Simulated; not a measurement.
# How the atoms of MoSe₂ vibrate

MoSe₂, hexagonal, space group P6₃/mmc (No. 194), with a = 3.277 Å and c = 12.731 Å. The arrows show how the atoms move in three of the vibrations at the zone centre; half a period later all arrows turn round. Modes computed with PBE+D3(BJ) by linear response (a plane-wave cutoff of 420 eV and 30 × 30 × 8 k-points), at the computed lattice constants.

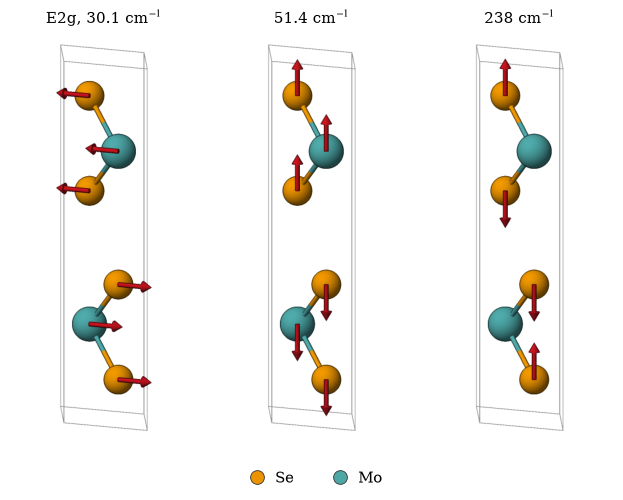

- The E2g mode at 30.1 cm⁻¹ is twofold, so the motion can also point elsewhere; in it Se has 62 % of the kinetic energy.
- The mode at 51.4 cm⁻¹: Se has 61 % of the kinetic energy.
- The mode at 238 cm⁻¹: the Mo atoms stay at rest and the Se atoms move.

The run (DFPT phonons, PBE+D3(BJ), MoSe2, 6 atoms, k-mesh 30×30×8, cutoff 420 eV) took 28 min on 8 threads of Arm Neoverse V2, shared host.
